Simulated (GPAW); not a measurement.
# What local fields do to AlP

AlP in the cubic space group F4̄3m; a = 5.451 Å. GPAW computed the response with PBE, in the random-phase approximation with local fields, on a mesh of 11 × 11 × 11 k-points, with Lorentzian lines of 0.30 eV full width, widened afterwards by a Gaussian of 0.44 eV to dampen the ripples of the k-mesh.

An outer field makes the electrons answer unevenly within the cell, and that unevenness acts back on them. Leaving it out gives the dashed curve.

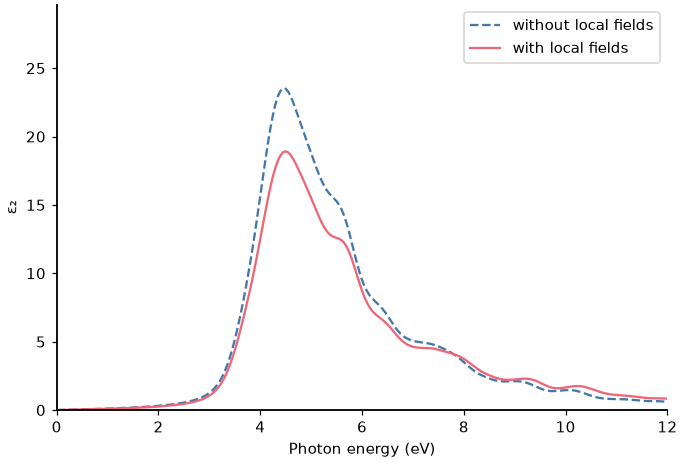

Local fields take the electrons' dielectric constant ε∞ from 8.66 to 7.62, a change of −12.0 %. Below 7.7 eV they shrink the area under ε₂ by 16 %; above it ε₂ grows, so strength moves to higher energies. The tallest peak of ε₂ stays near 4.5 eV while its height goes from 23.5 to 18.9.

Weak waves in the curves can still stem from the k-mesh. The attraction between electron and hole is left out; it would move strength to lower energies. The smallest gap of all, 1.62 eV on the mesh, is indirect; the weak absorption that sets in there needs phonons and is missing here. PBE as a rule gives too small gaps, so direct absorption probably starts at a higher energy in the real crystal.

Wall times in the study that this comes from, which may hold more runs than are used here (GPAW, PBE, AlP, 2 atoms, cutoff 500 eV), all on 1 thread of Arm Neoverse V2, shared host:

| run | k-mesh | local-field cutoff | wall time |
| --- | --- | --- | --- |
| SCF | 7×7×7 | – | 3 s |
| states at fixed density | 11×11×11 | – | 20 s |
| dielectric function | 11×11×11 | 50 eV | 3 s |

Each time is that of one step. Some steps read the files of earlier runs, which need not all be listed here.
